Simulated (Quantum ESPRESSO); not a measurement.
# CeN: parallel and opposed starts, part 2 of 2

A self-consistent run ends on one state, which hangs on the start. Several orders of CeN are started in Quantum ESPRESSO and their energies compared.

Quantum ESPRESSO 7.5; PBE with U = 6 eV on Ce f (atomic projectors); plane waves with SSSP 1.3 efficiency PBE potentials, no spin-orbit coupling.

So far, largest spin moment in the atom's sphere (μB): step 2 (start 1: ferro +) 0.472.

The database entry behind the starting cell differs from later determinations by our own check (0.1 to 0.3 % short, probably kX units), so it need not match the best structure at ambient conditions.

## Step 3: Start 2: antiferro q=(0,0,1/2) +−

This order needs a doubled cell of 4 atoms. The wavevector q is in fractions of the reciprocal vectors of the crystal's primitive cell, as the cells of these inputs are built from it; moments change sign between cells as cos(2π q·R).

pw.in

```
&CONTROL
  calculation = 'scf'
  prefix = 'pwscf'
  outdir = './tmp'
  pseudo_dir = './pseudo'
  disk_io = 'nowf'
/
&SYSTEM
  ibrav = 0
  celldm(1) = 8
  nat = 4
  ntyp = 3
  ecutwfc = 60
  ecutrho = 480
  nbnd = 25
  occupations = 'smearing'
  smearing = 'fd'
  degauss = 0.00367493
  nspin = 2
  starting_magnetization(1) = 0.0833
  starting_magnetization(2) = -0.0833
  starting_magnetization(3) = 0
/
&ELECTRONS
  conv_thr = 8d-09
  electron_maxstep = 150
  mixing_beta = 0.3
/
ATOMIC_SPECIES
Ce1   140.1160 Ce.paw.z_12.atompaw.wentzcovitch.v1.2.upf
Ce2   140.1160 Ce.paw.z_12.atompaw.wentzcovitch.v1.2.upf
N      14.0070 N.pbe-n-radius_5.UPF
CELL_PARAMETERS alat
   0.0000000000000    0.5918386006562    0.5918386006562
   0.5918386006562    0.0000000000000    0.5918386006562
   1.1836772013125    1.1836772013125    0.0000000000000
ATOMIC_POSITIONS crystal
Ce1     0.0000000000    0.0000000000    0.0000000000
Ce2     0.0000000000    0.0000000000    0.5000000000
N       0.5000000000    0.5000000000    0.2500000000
N       0.5000000000    0.5000000000    0.7500000000
K_POINTS automatic
8 8 4 0 0 0
HUBBARD {atomic}
U Ce1-4f 6.0000
U Ce2-4f 6.0000
```

On the command line:

```bash
OMP_NUM_THREADS=1 mpirun -n 2 pw.x -nk 2 -in pw.in > pw.out
```

The log of the run:

```text
[banner, memory and clock lines left out]
Program PWSCF v.7.5 starts

     file Ce.paw.z_12.atompaw.wentzcovitch.v1.2.upf: wavefunction(s)  6S 0P 5D 0D 4F 0F renormalized
     file Ce.paw.z_12.atompaw.wentzcovitch.v1.2.upf: wavefunction(s)  6S 0P 5D 0D 4F 0F renormalized
     Message from routine setup:
     using ibrav=0 with symmetry is DISCOURAGED, use correct ibrav instead

     bravais-lattice index     =            0
     lattice parameter (alat)  =       8.0000  a.u.
     unit-cell volume          =     424.5607 (a.u.)^3
     number of atoms/cell      =            4
     number of atomic types    =            3
     number of electrons       =        34.00
     number of Kohn-Sham states=           25
     kinetic-energy cutoff     =      60.0000  Ry
     charge density cutoff     =     480.0000  Ry
     scf convergence threshold =      8.0E-09
     mixing beta               =       0.3000
     number of iterations used =            8  plain     mixing
     Exchange-correlation= PBE
                           (   1   4   3   4   0   0   0)
     Hubbard projectors: atomic
     Hubbard parameters of DFT+U (Dudarev formulation) in eV:
     U(Ce1-4f) =  6.0000
     U(Ce2-4f) =  6.0000

     Internal variables: lda_plus_u =T, lda_plus_u_kind = 0

     Internal variables: orbital_resolved =F, hub_pot_fix =F, apply_U = F

     celldm(1)=   8.000000  celldm(2)=   0.000000  celldm(3)=   0.000000
     celldm(4)=   0.000000  celldm(5)=   0.000000  celldm(6)=   0.000000

     crystal axes: (cart. coord. in units of alat)
               a(1) = (   0.000000   0.591839   0.591839 )
               a(2) = (   0.591839   0.000000   0.591839 )
               a(3) = (   1.183677   1.183677   0.000000 )

     reciprocal axes: (cart. coord. in units 2 pi/alat)
               b(1) = ( -0.844825  0.844825  0.844825 )
               b(2) = (  0.844825 -0.844825  0.844825 )
               b(3) = (  0.422412  0.422412 -0.422412 )

     PseudoPot. # 1 for Ce read from file:
     Ce.paw.z_12.atompaw.wentzcovitch.v1.2.upf
     Pseudo is Projector augmented-wave + core cor, Zval = 12.0

     PseudoPot. # 2 for Ce read from file:
     Ce.paw.z_12.atompaw.wentzcovitch.v1.2.upf
     Pseudo is Projector augmented-wave + core cor, Zval = 12.0

     PseudoPot. # 3 for N  read from file:
     N.pbe-n-radius_5.UPF
     Pseudo is Ultrasoft + core correction, Zval =  5.0

     atomic species   valence    mass     pseudopotential
     Ce1              12.00   140.11600     Ce( 1.00)
     Ce2              12.00   140.11600     Ce( 1.00)
     N                 5.00    14.00700     N ( 1.00)

     Starting magnetic structure
     atomic species   magnetization
     Ce1             0.083
     Ce2            -0.083
     N               0.000

     12 Sym. Ops., with inversion, found

   Cartesian axes

     site n.     atom                  positions (alat units)
         1        Ce1    tau(   1) = (   0.0000000   0.0000000   0.0000000  )
         2        Ce2    tau(   2) = (   0.5918386   0.5918386   0.0000000  )
         3        N      tau(   3) = (   0.5918386   0.5918386   0.5918386  )
         4        N      tau(   4) = (   1.1836772   1.1836772   0.5918386  )

     number of k points=    35  Fermi-Dirac smearing, width (Ry)=  0.0037
                       cart. coord. in units 2pi/alat
        k(    1) = (   0.0000000   0.0000000   0.0000000), wk =   0.0039062
        k(    2) = (   0.1056031   0.1056031  -0.1056031), wk =   0.0078125
        k(    3) = (  -0.2112062  -0.2112062   0.2112062), wk =   0.0039062
        k(    4) = (   0.1056031  -0.1056031   0.1056031), wk =   0.0234375
        k(    5) = (   0.2112062  -0.0000000   0.0000000), wk =   0.0234375
        [... 30 further k-points ...]

     Dense  grid:    75239 G-vectors     FFT dimensions: (  48,  48,  96)

     Smooth grid:    26687 G-vectors     FFT dimensions: (  36,  36,  72)

     Generating pointlists ...
     new r_m :   0.2441 (alat units)  1.9531 (a.u.) for type    1
     new r_m :   0.2441 (alat units)  1.9531 (a.u.) for type    2
     new r_m :   0.2441 (alat units)  1.9531 (a.u.) for type    3

     Initial potential from superposition of free atoms

     starting charge      33.9860, renormalised to      34.0000

     STARTING HUBBARD OCCUPATIONS:

     =================== HUBBARD OCCUPATIONS ===================
     ------------------------ ATOM    1 ------------------------
     Tr[ns(  1)] (up, down, total) =   1.00000  0.00000  1.00000
     Atomic magnetic moment for atom   1 =   1.00000
     [... lines left out ...]
     ------------------------ ATOM    2 ------------------------
     Tr[ns(  2)] (up, down, total) =   0.00000  1.00000  1.00000
     Atomic magnetic moment for atom   2 =  -1.00000
     [... lines left out ...]
     Number of occupied Hubbard levels =    2.0000

     Atomic wfc used for Hubbard projectors are NOT orthogonalized

     Starting wfcs are   72 randomized atomic wfcs
     Checking if some PAW data can be deallocated...

     Self-consistent Calculation

     iteration #  1     ecut=    60.00 Ry     beta= 0.30
     Davidson diagonalization with overlap
     ethr =  1.00E-02,  avg # of iterations =  2.0

     =================== HUBBARD OCCUPATIONS ===================
     ------------------------ ATOM    1 ------------------------
     Tr[ns(  1)] (up, down, total) =   0.44721  0.10334  0.55055
     Atomic magnetic moment for atom   1 =   0.34387
     [... lines left out ...]
     ------------------------ ATOM    2 ------------------------
     Tr[ns(  2)] (up, down, total) =   0.10567  0.17375  0.27942
     Atomic magnetic moment for atom   2 =  -0.06808
     [... lines left out ...]
     Number of occupied Hubbard levels =    0.8300

     total energy              =    -996.37808526 Ry
     estimated scf accuracy    <       2.65866876 Ry

     total magnetization       =     0.15 Bohr mag/cell
     absolute magnetization    =     0.86 Bohr mag/cell

     iteration #  2     ecut=    60.00 Ry     beta= 0.30
     Davidson diagonalization with overlap
     ethr =  7.82E-03,  avg # of iterations =  2.0

     total energy              =    -999.49073998 Ry
     estimated scf accuracy    <       0.82607500 Ry

     total magnetization       =     1.34 Bohr mag/cell
     absolute magnetization    =     2.01 Bohr mag/cell

     [... further iterations left out ...]

     iteration # 64     ecut=    60.00 Ry     beta= 0.30
     Davidson diagonalization with overlap
     ethr =  3.18E-11,  avg # of iterations =  3.9

     negative rho (up, down):  3.949E-03 1.749E-03

     total energy              =   -1004.55462549 Ry
     estimated scf accuracy    <          8.5E-09 Ry

     total magnetization       =    -0.41 Bohr mag/cell
     absolute magnetization    =     1.63 Bohr mag/cell

     iteration # 65     ecut=    60.00 Ry     beta= 0.30
     Davidson diagonalization with overlap
     ethr =  2.50E-11,  avg # of iterations =  2.8

     negative rho (up, down):  3.949E-03 1.748E-03

     Magnetic moment per site  (integrated on atomic sphere of radius R)
     atom   1 (R=0.244)  charge=  7.7404  magn=  0.5352
     atom   2 (R=0.244)  charge=  7.8649  magn= -0.8880
     atom   3 (R=0.244)  charge=  5.4170  magn= -0.0266
     atom   4 (R=0.244)  charge=  5.4170  magn= -0.0266

     End of self-consistent calculation

     =================== HUBBARD OCCUPATIONS ===================
     ------------------------ ATOM    1 ------------------------
     Tr[ns(  1)] (up, down, total) =   0.74825  0.16036  0.90861
     Atomic magnetic moment for atom   1 =   0.58788
     [... lines left out ...]
     ------------------------ ATOM    2 ------------------------
     Tr[ns(  2)] (up, down, total) =   0.10688  1.05845  1.16533
     Atomic magnetic moment for atom   2 =  -0.95157
     [... lines left out ...]
     Number of occupied Hubbard levels =    2.0739

     [... lines left out ...]
     the Fermi energy is    15.4036 ev

!    total energy              =   -1004.55462550 Ry
     estimated scf accuracy    <          5.4E-09 Ry
     smearing contrib. (-TS)   =      -0.00249866 Ry
     internal energy E=F+TS    =   -1004.55212685 Ry

     The total energy is F=E-TS. E is the sum of the following terms:
     one-electron contribution =      14.07875335 Ry
     hartree contribution      =      20.70694721 Ry
     xc contribution           =     -38.67917507 Ry
     ewald contribution        =    -191.27039781 Ry
     Hubbard energy            =       0.20494557 Ry
     one-center paw contrib.   =    -809.59320009 Ry

     total magnetization       =    -0.41 Bohr mag/cell
     absolute magnetization    =     1.63 Bohr mag/cell

     convergence has been achieved in  65 iterations
```

Wall time 11 min (2 MPI ranks of Arm Neoverse V2, shared host); peak memory 1.1 GiB.

Spin moment in the atom's sphere by atom:

```tsv
atom	spin moment in the atom's sphere (μB)
Ce1	0.535
Ce2	-0.888
N3	-0.027
N4	-0.027
```

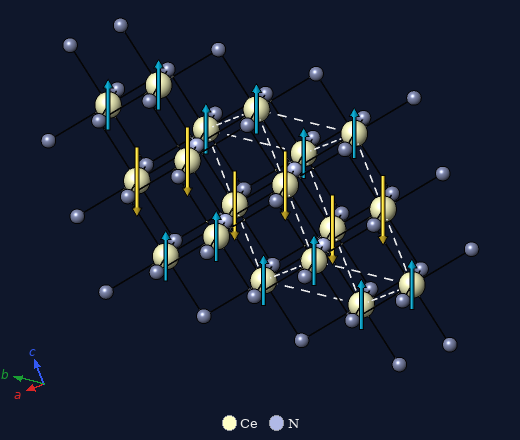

Spin moment in the atom's sphere as arrows, the longest 0.888 μB. Up and down stand for the sign. Arrows give size and sign along the axis of quantisation, drawn up and down the page. The two directions have two colours. 1×2×1 cells are drawn. Some periodic images of atoms are drawn too.

Read from the output:

```yaml
smearing_term_ts: 0.03400 eV
magnetization: -0.414 μB
absolute_magnetization: 1.633 μB
final_state: ferrimagnetic
```

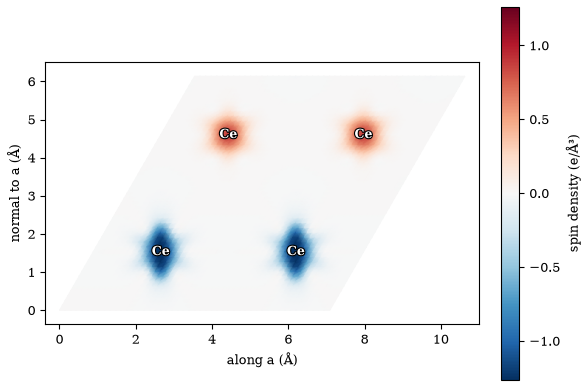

Spin density in the ac plane at fractional y = 0.000, with atoms of Ce within 0.2 Å of it. The map starts off the cell's origin, so that atoms lie inside it.

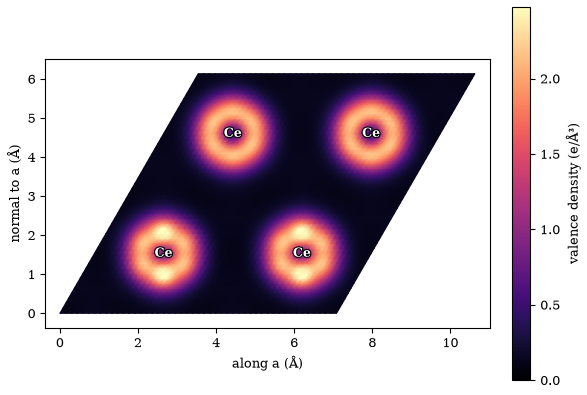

Valence density in the ac plane at fractional y = 0.000, with atoms of Ce within 0.2 Å of it. It is the smooth field of the valence electrons, not physical close to the nuclei. The map starts off the cell's origin, so that atoms lie inside it.

## Step 4: Start 3: antiferro q=(0,1/2,1/2) +−

The cell is doubled to 4 atoms to hold this order.

pw.in, as its differences from that of step 3:

```diff
@@ -34,11 +34,11 @@
    0.0000000000000    0.5918386006562    0.5918386006562
-   0.5918386006562    0.0000000000000    0.5918386006562
-   1.1836772013125    1.1836772013125    0.0000000000000
+   1.1836772013125    0.0000000000000    1.1836772013125
+   1.1836772013125    0.5918386006562    0.5918386006562
 ATOMIC_POSITIONS crystal
 Ce1     0.0000000000    0.0000000000    0.0000000000
-Ce2     0.0000000000    0.0000000000    0.5000000000
-N       0.5000000000    0.5000000000    0.2500000000
-N       0.5000000000    0.5000000000    0.7500000000
+Ce2     0.0000000000    0.5000000000    0.0000000000
+N       0.5000000000    0.0000000000    0.5000000000
+N       0.5000000000    0.5000000000    0.5000000000
 K_POINTS automatic
-8 8 4 0 0 0
+8 4 8 0 0 0
 HUBBARD {atomic}
```

The log of the run:

```text
     [... lines left out ...]
Program PWSCF v.7.5 starts
     [... lines left out ...]
     number of atoms/cell      =            4
     [... lines left out ...]
     number of electrons       =        34.00
     number of Kohn-Sham states=           25
     kinetic-energy cutoff     =      60.0000  Ry
     charge density cutoff     =     480.0000  Ry
     scf convergence threshold =      8.0E-09
     [... lines left out ...]
     16 Sym. Ops., with inversion, found
     [... lines left out ...]
     number of k points=    39  Fermi-Dirac smearing, width (Ry)=  0.0037
     [... lines left out ...]
     iteration # 43     ecut=    60.00 Ry     beta= 0.30
     [... lines left out ...]
     Magnetic moment per site  (integrated on atomic sphere of radius R)
     atom   1 (R=0.244)  charge=  7.8528  magn= -0.8464
     atom   2 (R=0.244)  charge=  7.8528  magn=  0.8464
     atom   3 (R=0.244)  charge=  5.4175  magn=  0.0333
     atom   4 (R=0.244)  charge=  5.4175  magn= -0.0331
     [... lines left out ...]
     Tr[ns(  1)] (up, down, total) =   0.10802  1.01478  1.12281
     [... lines left out ...]
     Tr[ns(  2)] (up, down, total) =   1.01479  0.10803  1.12282
     [... lines left out ...]
     the Fermi energy is    14.9822 ev
!    total energy              =   -1004.59647101 Ry
     estimated scf accuracy    <          2.4E-09 Ry
     smearing contrib. (-TS)   =      -0.00057861 Ry
     [... lines left out ...]
     total magnetization       =    -0.00 Bohr mag/cell
     absolute magnetization    =     1.92 Bohr mag/cell
     convergence has been achieved in  43 iterations
```

Run time: 10 min. Hardware: 2 MPI ranks; peak memory 1.1 GiB; 21 min of CPU time.

Spin moment in the atom's sphere by atom:

```tsv
atom	spin moment in the atom's sphere (μB)
Ce1	-0.846
Ce2	0.846
N3	0.033
N4	-0.033
```

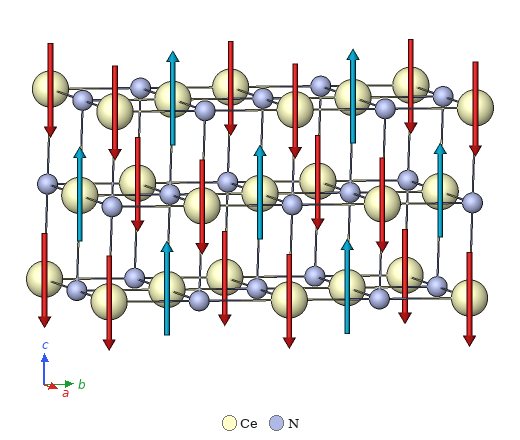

Spin moment in the atom's sphere as arrows, the longest 0.846 μB. Up and down stand for the sign. Arrows give size and sign along the axis of quantisation, drawn up and down the page. The two directions have two colours. 1×2×1 conventional cells are drawn. Some periodic images of atoms are drawn too.

Numbers from this step:

```yaml
smearing_term_ts: 0.007872 eV
magnetization: 0 μB
absolute_magnetization: 1.917 μB
final_state: antiferromagnetic
```

## Step 5: Run 4 (no spin polarisation)

pw.in

```
&CONTROL
  calculation = 'scf'
  prefix = 'pwscf'
  outdir = './tmp'
  pseudo_dir = './pseudo'
  disk_io = 'nowf'
/
&SYSTEM
  ibrav = 0
  celldm(1) = 8
  nat = 2
  ntyp = 2
  ecutwfc = 60
  ecutrho = 480
  nbnd = 15
  occupations = 'smearing'
  smearing = 'fd'
  degauss = 0.00367493
/
&ELECTRONS
  conv_thr = 4d-09
  electron_maxstep = 150
  mixing_beta = 0.3
/
ATOMIC_SPECIES
Ce    140.1160 Ce.paw.z_12.atompaw.wentzcovitch.v1.2.upf
N      14.0070 N.pbe-n-radius_5.UPF
CELL_PARAMETERS alat
   0.0000000000000    0.5918386006562    0.5918386006562
   0.5918386006562    0.0000000000000    0.5918386006562
   0.5918386006562    0.5918386006562    0.0000000000000
ATOMIC_POSITIONS crystal
Ce      0.0000000000    0.0000000000    0.0000000000
N       0.5000000000    0.5000000000    0.5000000000
K_POINTS automatic
8 8 8 0 0 0
HUBBARD {atomic}
U Ce-4f 6.0000
```

The log of the run:

```text
     [... lines left out ...]
Program PWSCF v.7.5 starts
     [... lines left out ...]
     number of atoms/cell      =            2
     [... lines left out ...]
     number of electrons       =        17.00
     number of Kohn-Sham states=           15
     kinetic-energy cutoff     =      60.0000  Ry
     charge density cutoff     =     480.0000  Ry
     scf convergence threshold =      4.0E-09
     [... lines left out ...]
     48 Sym. Ops., with inversion, found
     [... lines left out ...]
     number of k points=    29  Fermi-Dirac smearing, width (Ry)=  0.0037
     [... lines left out ...]
     iteration # 44     ecut=    60.00 Ry     beta= 0.30
     [... lines left out ...]
     Tr[ns(  1)] =   0.83439
     [... lines left out ...]
     the Fermi energy is    15.8968 ev
!    total energy              =    -502.23721694 Ry
     estimated scf accuracy    <          1.6E-09 Ry
     smearing contrib. (-TS)   =      -0.00146292 Ry
     [... lines left out ...]
     convergence has been achieved in  44 iterations
```

It took 72 s on 2 MPI ranks; peak memory 0.5 GiB.

Read from the output:

```yaml
smearing_term_ts: 0.01990 eV
final_state: non-magnetic (no spin polarisation)
```

## Step 6: Energies of the orders

An order is kept where moments of 0.15 μB or more survive with the typed signs; meshes match where a doubled cell samples the same k points as the first cell.

Ferrimagnetic means that a moment over 0.15 μB on a transition or rare-earth metal, induced ones included, opposes the net moment. Orders:

```tsv
start	final state	typed order kept	energy over the lowest (meV a seeded atom)	largest site moment (μB)	net moment (μB a cell of the first run)	mesh matched	CPU time (s)
ferro +	ferromagnetic	yes	793.3	0.4723	0.5943	yes	314.9
antiferro q=(0,0,1/2) +-	ferrimagnetic	yes	284.7	0.888	0.2069	yes	1362
antiferro q=(0,1/2,1/2) +-	antiferromagnetic	yes	0	0.8464	0	yes	1253
no spin polarisation	non-magnetic	-	830.2	0	0	yes	143.8
```

## Step 7: Fillings of the first corrected shells

```tsv
start	type	spin	occupation numbers
ferro +	Ce	up	0.020 0.020 0.020 0.120 0.174 0.174 0.174
ferro +	Ce	down	0.007 0.016 0.016 0.016 0.042 0.042 0.042
antiferro q=(0,0,1/2) +-	Ce1	up	0.007 0.014 0.015 0.015 0.041 0.328 0.328
antiferro q=(0,0,1/2) +-	Ce1	down	0.007 0.014 0.014 0.014 0.036 0.036 0.039
antiferro q=(0,0,1/2) +-	Ce2	up	0.004 0.010 0.010 0.010 0.024 0.024 0.024
antiferro q=(0,0,1/2) +-	Ce2	down	0.010 0.010 0.011 0.016 0.026 0.026 0.958
antiferro q=(0,1/2,1/2) +-	Ce1	up	0.003 0.009 0.010 0.010 0.023 0.026 0.026
antiferro q=(0,1/2,1/2) +-	Ce1	down	0.004 0.011 0.011 0.011 0.027 0.027 0.924
antiferro q=(0,1/2,1/2) +-	Ce2	up	0.004 0.011 0.011 0.011 0.027 0.027 0.924
antiferro q=(0,1/2,1/2) +-	Ce2	down	0.003 0.009 0.010 0.010 0.023 0.026 0.026
```

## Step 8: What came out

| Quantity | Value |
| --- | --- |
| moments, largest by run | 0.472, 0.888, 0.846, 0 μB |
| spread of the energies of the runs with moments | 793 meV a seeded atom |

**Reading.** Under a U these runs seem to end in unlike orbital states: the fillings of their corrected shells differ, or their energies lie too far apart for exchange alone. The differences are then no exchange energies, and the ranking says little of the magnetic order. Seeding all runs from one set of occupation matrices is the usual remedy. Open 4f shells have many stationary orbital fillings, so the state need not be the lowest, and spin-only moments miss the orbital part.

[Logs and program files are shortened in this print: banners, set-up blocks, solver, clock and traceback lines can be left out without a mark of their own.]

[Logs are printed without paths, hosts, clocks, repeated set-up lines and the standing remarks that a program may print on its own settings, such as how far it seeks lower states.]

[Hosts, paths, dates, database ids (printed as entryN), source tags and the programs' standing remarks are cut or masked in the printed files.]

[Where a cell is said to come from a database of computed structures, the database is the Materials Project.]
